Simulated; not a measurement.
# The substitutional impurity W_Al in AlN (P6_3mc) at charge 0, part 2 of 2

How does the lattice of AlN (P6_3mc) respond to W_Al at charge 0, and which states lie at the filling edge? The model is a cell of 72 host atoms with 1 Al taken out and 1 W put in.

Plane-wave PAW DFT, r2SCAN; relaxation and single points of a defect supercell.

So far: Starting point; Relaxation, r2SCAN.

## (2) Relaxation, r2SCAN (continued)

Level of this step: plane-wave PAW DFT, r2SCAN; relaxation of all atoms of a defect supercell; PAW set soft_1.

The steps of the relaxation:

| step | energy less that of the first step (eV) | largest force component (eV/Å) |
| --- | --- | --- |
| 1 | 0.0000 | 4.3567 |
| 2 | -2.5429 | 1.1575 |
| 3 | -2.9754 | 1.9711 |
| 4 | -3.2111 | 0.2627 |
| 5 | -3.2236 | 0.6970 |
| 6 | -3.2772 | 0.4886 |
| 7 | -3.2771 | 0.7246 |
| 8 | -3.2772 | 0.4880 |
| 9 | -3.2740 | 0.7376 |
| 10 | -3.3211 | 0.5495 |
| 11 | -3.3379 | 0.1694 |
| 12 | -3.1977 | 2.0787 |
| 13 | -3.3446 | 0.0885 |
| 14 | -3.3460 | 0.0469 |
| 15 | -3.3461 | 0.0137 |
| 16 | -3.3461 | 0.0136 |

Relaxation steps 7, 9, 12 were tried and not accepted.

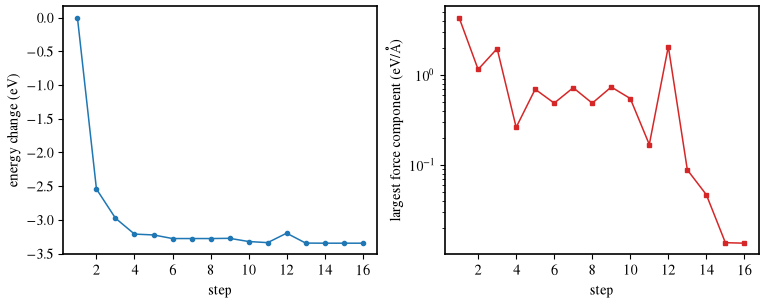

Energy and largest force along the relaxation.

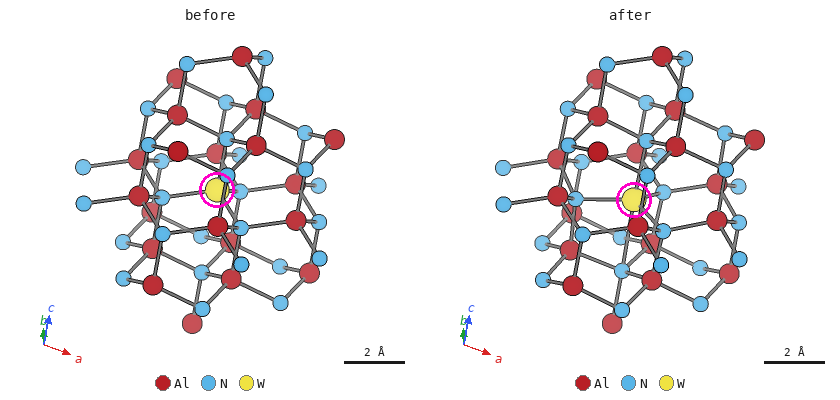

Before and after: the atoms that start within 5 Å of the centre. W34, which moves most, is ringed if it is among them.

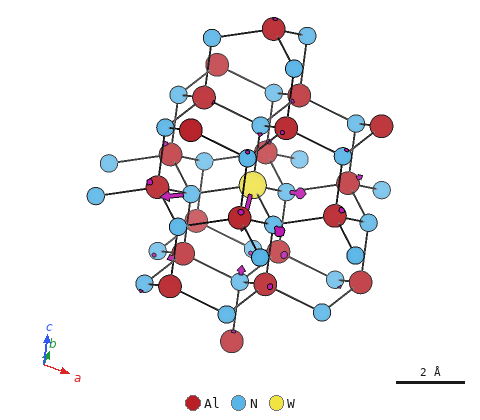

Displacements in the relaxation from the typed sites near the centre, exaggerated, the mean shift taken out; the longest in the cell stands for 0.38 Å.

The atoms that moved most (Å, from the sites as typed, ahead of the random displacement, the mean shift of all atoms taken out):

| atom | dx | dy | dz | length |
| --- | --- | --- | --- | --- |
| W34 | -0.066 | 0.033 | -0.369 | 0.377 |
| N11 | -0.169 | -0.120 | -0.050 | 0.213 |
| N43 | 0.022 | 0.205 | -0.048 | 0.212 |
| N35 | 0.147 | -0.083 | -0.010 | 0.170 |
| N36 | 0.000 | 0.000 | 0.093 | 0.093 |
| Al9 | -0.057 | -0.029 | -0.037 | 0.074 |
| Al41 | -0.004 | 0.063 | -0.033 | 0.071 |
| Al2 | -0.017 | -0.051 | 0.034 | 0.064 |

The largest force component ends at 0.0136 eV/Å, within the tolerance of 0.02 eV/Å. The energy fell by 3.35 eV, counted from the randomly displaced start.

Neighbours of W34 at the end:

| atom | distance (Å) |
| --- | --- |
| N11 | 1.979 |
| N43 | 1.986 |
| N35 | 2.049 |
| N40 | 2.234 |
| N36 | 2.617 |
| Al9 | 2.820 |
| Al41 | 2.822 |
| Al33 | 2.850 |

## (3) Single point

Defect states can disperse in a cell of this size, so the energy is taken again at a 2×2×2 shifted mesh, on the relaxed structure. This run also reports how far each state near the gap is spread, and the spin density at the nuclei.

The sampling is now a 2×2×2 shifted mesh.

The input, q0_M1.point/input.yaml:

```yaml
crystal:
  checkpoint: "../q0_M1.relax.run"
  host: checkpoint
basis:
  ecutwfc: 500
  xc_grid: 2
hamiltonian:
  xc: r2scan
  pseudopotentials: { kind: paw, paw: { folder: soft_1 } }
kpoints:
  mp_grid: { grid: [2, 2, 2], shift: [0.5, 0.5, 0.5] }
magnetization:
  spin_polarized: true
  initial_magnetization: 1
  spin_locking: { lock_magnetization: hard }
scf:
  occupations: { method: fermi_dirac, width: 0.01 }
  max_iter: 60
output:
  forces: true
  eigenvalues: true
  charged_corrections:
    epsilon: [4.49, 4.49, 4.72]
    static_epsilon: [8.15, 8.15, 9.65]
    defect_position: [0.444444, 0.555556, 0.499602]
  eigenstates: { localisation: true }
  populations: true
  efg: {}
  band_densities: [{ bands: [v1, v1] }, { bands: [c1, c1] }]
  write_density: true
  write_potential: true
  volumetric_format: npy
  elf: true
checkpoint:
  read: "../q0_M1.relax.run"
  write: "../q0_M1.point.run"
  compress: false
  write_wavefunctions: false
  write_every: 100000
```

Started as:

```sh
> dft run input.yaml --threads 8 --pin off --max-ram 15073MiB --backend cpu --events-out ev --progress --plain --runs-dir out
```

Numbers of over 12 decimals in the logs are rounded to 6 here.

Log:

```text
[...]
crystal.checkpoint: the structure is that of <dir>, a `relax` run, at its step 16: its result, under r2scan at a charge of 0 e; 72 atoms read, 1 with a starting moment; crystal.structure_sha256 for this input is
W: output.efg is read without spin–orbit coupling, which moves field gradients at and beside such atoms by some per cent and up to a factor of two; PAW files take it under magnetization.noncollinear and magnetization.spin_orbit
[...]
Crystal: 72 atoms, lattice volume = 748.907 Å³
Basis set: ecut = 500 eV, 18913 PW (Γ), exchange–correlation on 144×144×150 points (8 copies of the dense FFT grid, shifted against one another)
Bands: 222, of which v1, the nominal top of the filled ones, is band 150 counted from 1 (149 counted from 0)
Symmetry: 1 space group operations
[...]
k-points: 4 of 8 (time reversal used)
[...]
Stability of the state it starts from, as read at its close in the collinear treatment: not read, because the mixer in use, unlike msr1, does not test its closes by its own steps (another_mixer); its run was given moments
Starting moments: Σ|m| = 1 μB on 1 of 72 sites; this step starts from the density that it was given
[...]
SCF iter  10: F=-43276.533308 eV  HF=-43276.533308 eV  |F-HF|=1.79e-9  |Δ(HF+E_count)|=   1.45e-8  Δρ=7.87e-7 (↑6.44e-7 ↓7.87e-7)  dr2=1.33e-8  dr2_τ=1.02e-10  dr2_m=4.92e-10  M=1.000 μB ∫|m|=1.322 μB  ethr=1.71e-11  ⟨swp⟩=7.0  Hψ=7585  notcnv=0
SCF 1 converged in 10 iterations: F = -43276.533308 eV  dr2 = 1.33e-8
[...]
this state was not tested for a lower state beside it, because the mixer in use, unlike msr1, does not test its closes by its own steps (another_mixer; see scf.mixing.algorithm and scf.lower_state_search)
SCF converged after 10 iterations
Magnetization: 1.0000 μB (150.0000 up, 149.0000 down)
Absolute magnetization: 1.3334 μB (∫|ρ↑−ρ↓|, with the PAW one-centre terms)
[...]
Per-site moments (μB) at R_I (Å): [(0.00010037, 0.777531), (0.00159101, 0.766158), (-4.9395132776068844e-5, 0.778349), [... 69 left out ...]
Free energy (F): -43276.533308 eV
[...]
Internal energy: -43276.533308 eV  (E = F + TS)
E sigma→0 (E₀):  -43276.533308 eV
Fermi energy:    11.128211 (↑ 11.031076, ↓ 11.128211) eV
[...]
--- Forces (eV/Å), atoms counted from 1 ---
  atom   1  Al     0.02839027    -0.00829792    -0.02452750
  atom   2  Al     0.04580473    -0.01532846     0.02817792
  [... 8 atoms left out ...]
  atom  11  N      0.04304921     0.02306446    -0.01447811
  [... 1 atom left out ...]
  atom  13  Al     0.02356503    -0.02686292    -0.01024720
  [... 19 atoms left out ...]
  atom  33  Al     0.02031680    -0.01424118    -0.01356806
  atom  34  W     -0.07812926     0.05374819     0.01768391
  atom  35  N      0.08141504    -0.04648934     0.00899134
  atom  36  N     -0.03693134     0.02790985     0.02819829
  atom  37  Al     0.03696096    -0.01943791    -0.01628778
  [... 2 atoms left out ...]
  atom  40  N     -0.04995381     0.02542590    -0.00276078
  [... 2 atoms left out ...]
  atom  43  N     -0.00680969    -0.06720779    -0.02195381
  [... 1 atom left out ...]
  atom  45  Al     0.03458931    -0.00791966    -0.00540163
  [... 27 atoms left out ...]
  max |Σ_I F_I| component: 7.43e-2 eV/Å
--- PAW observables at the nuclei: V_zz in 10²¹ V/m², potentials from the cell's mean, atoms counted from 1 ---
  [... 20 lines on atoms farther from the defect left out ...]
  atom  11  N  V_zz =    +1.006282   η = 0.9006   by run symmetry: allowed
            electrostatic potential = -516.834737 V   contact ρ = 1411.559193 e/Å³   contact ρ_s (e/Å³): all electrons +0.037507, valence +0.095773
  [... 2 lines on atoms farther from the defect left out ...]
  atom  13  Al V_zz =    +0.984361   η = 0.7174   by run symmetry: allowed
[...]
atom  33  Al V_zz =    -0.625416   η = 0.5210   by run symmetry: allowed
[...]
atom  34  W  V_zz =    +9.567038   η = 0.8302   by run symmetry: allowed
[...]
atom  35  N  V_zz =    -1.825248   η = 0.1347   by run symmetry: allowed
[...]
atom  36  N  V_zz =    +2.590005   η = 0.2179   by run symmetry: allowed
[...]
atom  37  Al V_zz =    +1.158225   η = 0.8230   by run symmetry: allowed
[...]
atom  40  N  V_zz =    +2.121634   η = 0.4618   by run symmetry: allowed
[...]
atom  43  N  V_zz =    +1.012501   η = 0.9683   by run symmetry: allowed
[...]
atom  45  Al V_zz =    +1.004016   η = 0.7160   by run symmetry: allowed
[...]
--- Band table (eV; the first three rows and the last of 8) ---
[...]
[... further k-points left out ...]
--- Löwdin populations: 72 sites ---
  site symbol       q [e]    m [muB]
     0     Al      1.8638     0.0008
     1     Al      1.8815     0.0050
  [... 8 atoms left out ...]
    10      N      5.9383     0.0455
  [... 1 atom left out ...]
    12     Al      1.8787     0.0022
  [... 19 atoms left out ...]
    32     Al      1.8884     0.0069
    33      W     13.0597     0.8413
    34      N      5.9660    -0.0090
    35      N      6.0192     0.0090
    36     Al      1.8769    -0.0003
  [... 2 atoms left out ...]
    39      N      5.9784     0.0024
  [... 2 atoms left out ...]
    42      N      5.9420     0.0408
  [... 1 atom left out ...]
    44     Al      1.8785     0.0020
  [... 27 atoms left out ...]
  spilling = 0.008325 (of n_electrons = 299.000000)
--- Band densities, each state counted as filled ---
  window                                       electrons  max residual (eV)  cut levels
  bands: [v1, v1]                    1.000000 + 1.000000             2.2e-4           0
  bands: [c1, c1]                    1.000000 + 1.000000             4.4e-4           0
```

The job ended after 2.1 min (8 threads of Arm Neoverse V1, shared host; peak memory 7.5 GiB).

The column dr2 measures how far the density is from self-consistency, as an energy; F and HF (Harris–Foulkes) agree once it is small.

Under r2SCAN at a 2×2×2 shifted mesh the largest force component on this structure is 0.08 eV/Å.

States next to the filling edge at the first k-point, on the run's own zero (eigenstates.tsv). The participation number counts the atoms that a state is spread over, of 72; bands count from 0.

| spin | band | energy (eV) | occupation | participation | largest share on | share |
| --- | --- | --- | --- | --- | --- | --- |
| down | 143 | 6.674 | 1.00 | 35.2 | N11 | 0.06 |
| down | 144 | 6.780 | 1.00 | 42.4 | N31 | 0.04 |
| down | 145 | 6.808 | 1.00 | 39.9 | N15 | 0.04 |
| down | 146 | 6.849 | 1.00 | 38.4 | N28 | 0.05 |
| down | 147 | 6.947 | 1.00 | 44.7 | N56 | 0.03 |
| down | 148 | 10.718 | 1.00 | 3.1 | W34 | 0.55 |
| down | 149 | 11.577 | 0.00 | 3.5 | W34 | 0.52 |
| down | 150 | 11.860 | 0.00 | 5.8 | W34 | 0.38 |
| down | 151 | 12.096 | 0.00 | 5.3 | W34 | 0.41 |
| down | 152 | 12.763 | 0.00 | 9.3 | W34 | 0.29 |
| down | 153 | 13.230 | 0.00 | 65.0 | Al1 | 0.03 |
| up | 144 | 6.775 | 1.00 | 41.6 | N31 | 0.04 |
| up | 145 | 6.795 | 1.00 | 40.7 | N15 | 0.04 |
| up | 146 | 6.842 | 1.00 | 38.2 | N28 | 0.04 |
| up | 147 | 6.939 | 1.00 | 44.4 | N56 | 0.03 |
| up | 148 | 10.049 | 1.00 | 2.9 | W34 | 0.57 |
| up | 149 | 10.417 | 1.00 | 2.9 | W34 | 0.57 |
| up | 150 | 11.645 | 0.00 | 5.3 | W34 | 0.40 |
| up | 151 | 11.980 | 0.00 | 5.1 | W34 | 0.41 |
| up | 152 | 12.493 | 0.00 | 7.6 | W34 | 0.32 |
| up | 153 | 13.214 | 0.00 | 65.4 | Al1 | 0.03 |
| up | 154 | 13.303 | 0.00 | 64.8 | Al38 | 0.03 |

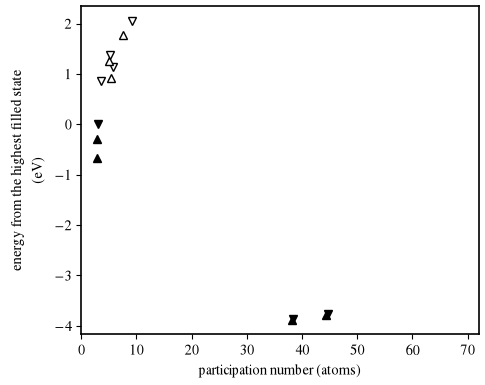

States next to the filling edge at the first k-point: energy against spread. Filled marks are occupied, open marks empty; triangles up and down are the spins.

Under r2SCAN at the first k-point of a 2×2×2 shifted mesh, the highest filled state is spin down, spread over 3 of 72 atoms, and the lowest empty one, 0.86 eV above it, is spin down, spread over 4 of 72 atoms.

Valence electrons by atom (Löwdin), nearest atoms first, with the excess over far atoms of the same element, which can also hold differences between inequivalent host sites (the log counts sites from 0):

| atom | distance from the centre (Å) | electrons | excess |
| --- | --- | --- | --- |
| W34 | 0.38 | 13.060 | - |
| N40 | 1.86 | 5.978 | -0.092 |
| N35 | 2.05 | 5.966 | -0.104 |
| N11 | 2.10 | 5.938 | -0.132 |
| N43 | 2.10 | 5.942 | -0.128 |
| N36 | 2.99 | 6.019 | -0.051 |
| Al37 | 3.04 | 1.877 | 0.014 |
| Al13 | 3.04 | 1.879 | 0.016 |

The largest moments in the atoms' spheres: W34 0.37, N11 0.04, N43 0.03, N36 0.01, N35 0.00, N40 0.00 μB.

Isotropic hyperfine couplings from the contact spin densities (Fermi contact term with core polarisation, no dipolar part), the largest:

| atom | isotope | distance from the centre (Å) | contact spin density (e/Å³) | A (MHz) |
| --- | --- | --- | --- | --- |
| W34 | 183W | 0.38 | -3.53 | -98.6 |
| Al10 | 27Al | 3.14 | 0.133 | 22.9 |
| Al42 | 27Al | 3.14 | 0.133 | 22.9 |
| Al9 | 27Al | 3.13 | 0.103 | 17.8 |
| Al41 | 27Al | 3.14 | 0.0913 | 15.8 |
| Al2 | 27Al | 3.16 | 0.0808 | 13.9 |
| Al66 | 27Al | 3.16 | 0.0772 | 13.3 |
| Al26 | 27Al | 3.14 | 0.0626 | 10.8 |
| Al58 | 27Al | 3.14 | 0.0545 | 9.4 |
| Al13 | 27Al | 3.04 | 0.0519 | 9.0 |

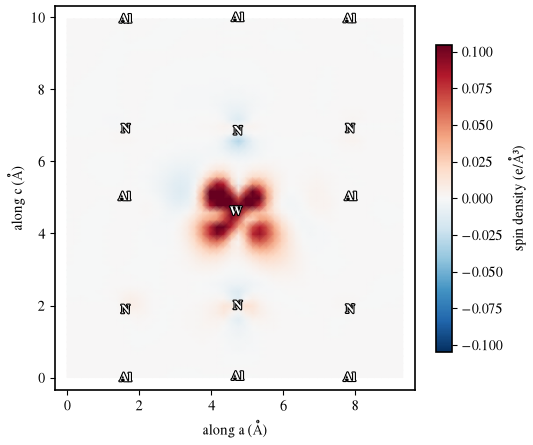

Spin density in the ac plane at fractional y = 0.556, through the centre, with atoms of Al and N and W within 0.45 Å of it.

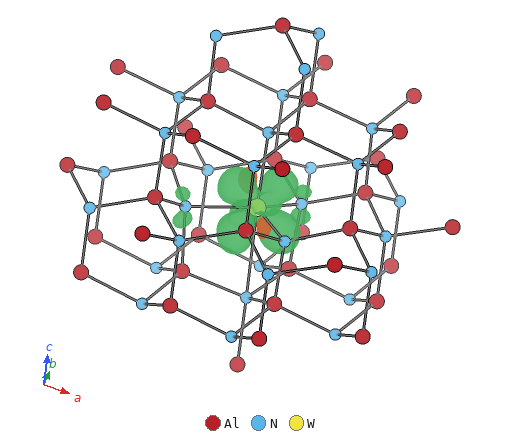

Surfaces of spin density = ±0.056 e/Å³, which hold about 50 % of the integral of its size. The two colours are the two signs. Atoms within 5.5 Å of the centre are drawn.

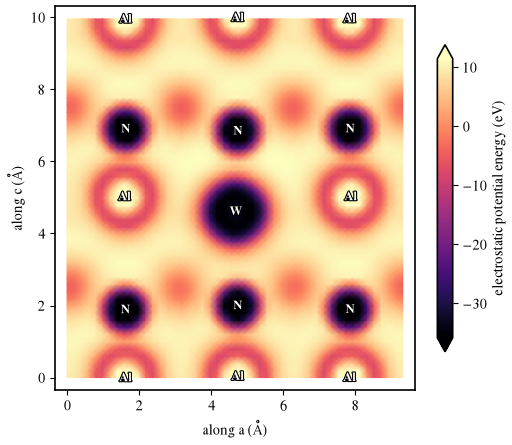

Electrostatic potential energy in the ac plane at fractional y = 0.556, through the centre, with atoms of Al and N and W within 0.45 Å of it. With pseudopotentials it is smooth inside the atoms' cores, unlike the true potential.

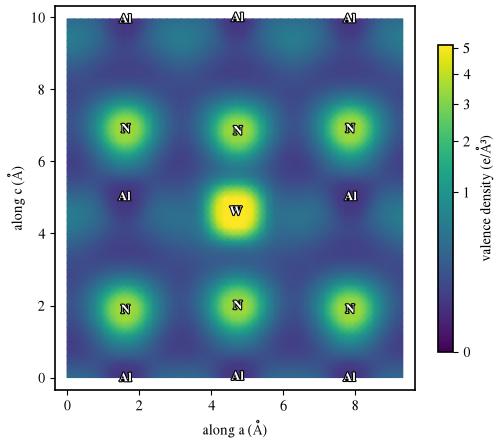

Valence density in the ac plane at fractional y = 0.556, through the centre, with atoms of Al and N and W within 0.45 Å of it. It is the smooth field of the valence electrons, not physical close to the nuclei. The colour scale is stretched toward low values.

From the caveats of place-levels on the r2SCAN run of this state at a 2×2×2 shifted mesh, each cut to its opening words:

- charge 0 (1 μB): its displacements don't fall off away from the defect: farther atoms stand 0.013 Å off the host's places
- charge 0 (1 μB): flagged: stability check not made

## (4) Outcome

```yaml
charge: 0
total_moment: 1.00 μB, locked in the input
energy_over_the_lowest_state_of_this_charge_uncorrected: 0.09 eV
energy_gained_in_the_first_finished_relaxation_of_this_state_as_set_up: 3.35 eV, from the randomly displaced start
largest_displacement_from_the_ideal_sites: 0.38 Å
neighbours_of_w34: N 1.98, N 1.99, N 2.05, N 2.23, N 2.62, Al 2.82, Al 2.82, Al 2.85 Å
move_of_w34_off_its_site: 0.38 Å
highest_filled_state_at_the_first_k_point: spin down, spread over 3 of 72 atoms
lowest_empty_state_at_the_first_k_point: 0.86 eV above it, spin down, spread over 4 of 72 atoms
largest_contact_hyperfine_coupling: -99 MHz (183W, W34)
```

At charge 0 the cell relaxes by 3.35 eV from its start (a figure that depends in part on that start) in its first finished relaxation; after the last one (r2SCAN) atoms stand up to 0.38 Å from the ideal sites; at the first k-point the highest filled state is spread over 3 of 72 atoms and the lowest empty one lies 0.86 eV above it. place-levels (r2SCAN) holds charge 0 at 3 μB (lowest) and 1 μB (0.09 eV over the lowest), and puts (+1/0) at 3.50 eV and (0/−1) at 4.06 eV above the valence top, with a gap of 4.88 eV. Another run of this charge, with another spin or start, lies 0.09 eV lower under r2SCAN at a 2×2×2 shifted mesh, a margin that sampling or further relaxation can turn. The energy fell by 3.346 eV from the randomly displaced start; against the sites as typed, W34 ends farthest off, by 0.38 Å, once the mean shift is taken out. What this leaves open: r2SCAN makes the gap too small and tends to spread out bound carriers; spin–orbit coupling, which can matter with heavy atoms, is left out.

[Logs are printed without paths, hosts, clocks, repeated set-up lines and the standing remarks that a program may print on its own settings, such as how far it seeks lower states.]

[Hosts, paths, dates, database ids (printed as entryN), source tags and the programs' standing remarks are cut or masked in the printed files.]

[A defect's name tells the site on which it was built; relaxed atoms can leave that site.]

[For some hosts the program warned that the k-mesh of the response run may be too coarse for force constants and the static dielectric constant; such warnings are not shown here.]
